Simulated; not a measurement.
## Single-point calculation, with input and output: C2H4

The run: single-point calculation of C2H4. Method and program: RKS PBE-D4/def2-TZVPPD.

The geometry comes from this level: PBE0-D4/def2-TZVP.

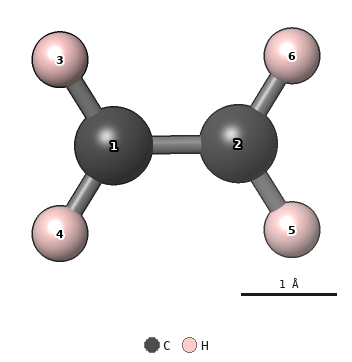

Fig. 1: The structure (ball-and-stick view, seen on its broad side; atoms are numbered from 1 in the order of the input). Bond lengths as drawn: C–C 1.32 Å and C–H 1.08 Å.

The input
```yaml
crystal:
  periodic: [false, false, false]
  atoms:
    - {symbol: C, position_ang: [0.300367, 0.060163, 2.147125]}
    - {symbol: C, position_ang: [-0.678869, -0.666041, 1.633333]}
    - {symbol: H, position_ang: [1.148157, -0.397901, 2.645138]}
    - {symbol: H, position_ang: [0.295590, 1.143429, 2.091460]}
    - {symbol: H, position_ang: [-1.526607, -0.207963, 1.135241]}
    - {symbol: H, position_ang: [-0.674162, -1.749302, 1.689103]}
basis:
  gaussian: {orbitals: "def2-TZVPPD.json"}
hamiltonian: {xc: pbe, dispersion: d4}
```

Machine: 4 threads of Arm Neoverse V2, 23 GiB of memory available, shared host.

Launched with:
```bash
dft run in.yaml --threads 4 --pin off --events-out ev --progress --plain --max-ram 9574MiB
```

What the program printed
```
Functional definition: PBE
  name "PBE"
  cite "Perdew, Burke & Ernzerhof, Phys. Rev. Lett. 77, 3865 (1996) doi:10.1103/PhysRevLett.77.3865"
  parent pbe
  parameter kappa = 0.804
  parameter beta = 0.06672455060314922
  exchange = pbe_x(kappa = kappa, mu = beta*pi^2/3)
  correlation = pbe_c(beta = beta)
584 factors; their error is unknown
mean field evaluation 1: about -2128.1715 eV, gradient 5.7e1 eV
mean field evaluation 2: about -2117.3077 eV, gradient 8.3e1 eV
mean field evaluation 4: about -2136.1614 eV, gradient 8.7e-1 eV
mean field evaluation 8: about -2136.1425 eV, gradient 5.2e-1 eV
mean field evaluation 16: about -2136.1428 eV, gradient 4.9e-6 eV
mean field -2136.14284411 eV, -78.5018015913 hartree, gradient 4.9e-6 eV, S^2 0.000000; 0 other end points of the search recorded, 0 dependent functions left out
reference -2136.14287648 eV, -78.5018027811 hartree; 8, 8 occupied and 134, 134 virtual orbitals, 584 factors
Total energy: -2136.19479547 eV, -78.5037107688 hartree
```

Key numbers

| quantity | value |
| --- | --- |
| outcome | converged |
| total energy | −2136.1948 eV |
| mean-field energy | −2136.1429 eV |
| dispersion energy | −0.0519 eV |
| SCF solution under orbital rotations | stable |
| peak memory | 0.52 GiB |

Run time: the PBE-D4/def2-TZVPPD run behind this (6 atoms in its input) needed 0.4 s of wall time on 4 threads of Arm Neoverse V2. The machine was shared, so the time is rough. The program was a development build.
